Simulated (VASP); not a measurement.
# Bands of AgBr along high-symmetry lines by LDA, PBE and r²SCAN

AgBr (space group Fm3̄m, No. 225), with a = 5.740 Å. The same cell and path were run with LDA, PBE and r²SCAN in VASP. Each set has its zero at its own valence-band top.

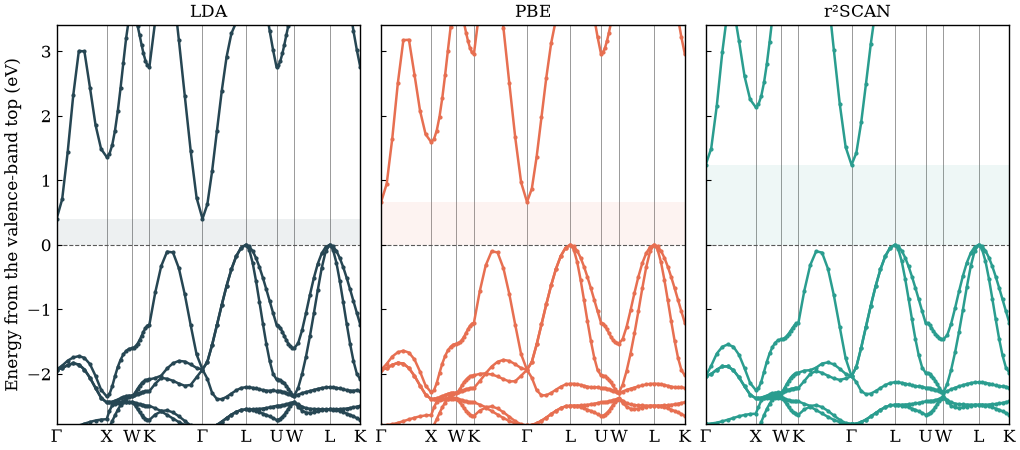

| functional | gap on the path (eV) | smallest vertical gap (eV) | valence top | conduction bottom |
| --- | --- | --- | --- | --- |
| LDA | 0.41 | 2.34 | L | Γ |
| PBE | 0.67 | 2.60 | L | Γ |
| r²SCAN | 1.24 | 3.27 | L | Γ |

r²SCAN gives the widest gap on this path, 1.24 eV, and LDA the narrowest, 0.41 eV: 0.83 eV apart. Both band edges stay at the same points. The run leaves out spin–orbit coupling, which splits some of these bands by up to a few tenths of an eV.

Values given without a source come from calculations.

What the underlying runs cost (VASP, SCF and bands, AgBr, 2 atoms, k-mesh 6×6×6, cutoff 350 eV), all on 4 MPI ranks of AMD EPYC 7R43 (Zen 3), shared host:

| level | wall time |
| --- | --- |
| LDA | 12 s |
| PBE | 13 s |
| r2SCAN | 62 s |
